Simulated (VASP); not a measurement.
# PbTe: density of states

PbTe, cubic, space group Fm3̄m (No. 225), with a = 6.502 Å. An optB86b-vdW calculation by VASP (11 × 11 × 11 k-points). The cell was relaxed with optB86b-vdW. Zero is the top of the valence band.

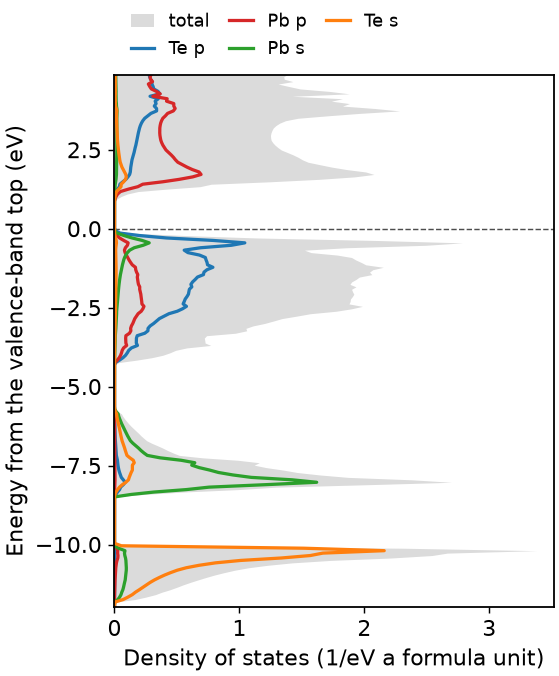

A gap of 0.89 eV parts the filled from the empty states on this mesh. A run along a band path gives 0.77 eV. The filled states reach without a break from zero down to about −4.2 eV and hold 6 electrons a formula unit. Below them, between −8.4 and −5.8 eV, lie states for 2 electrons: mostly Pb s (about 55 %). The next group, from −11.8 to −10.0 eV, holds 2 electrons: mostly Te s (about 55 %). The run's other 10 electrons a formula unit lie deeper. Gaps from optB86b-vdW tend to be too small. The curves by orbital and the shares of the total count only what lies inside spheres round the atoms; the rest lies between them. Spin–orbit coupling is left out; with Pb and Te in the crystal it would split and shift some of these bands, gaps included.

Measured cost: 77 s on 2 MPI ranks of Intel Xeon Platinum 8488C (Sapphire Rapids), shared host (VASP, SCF and DOS, optB86b-vdW, TePb, 2 atoms, k-mesh 11×11×11, cutoff 400 eV).
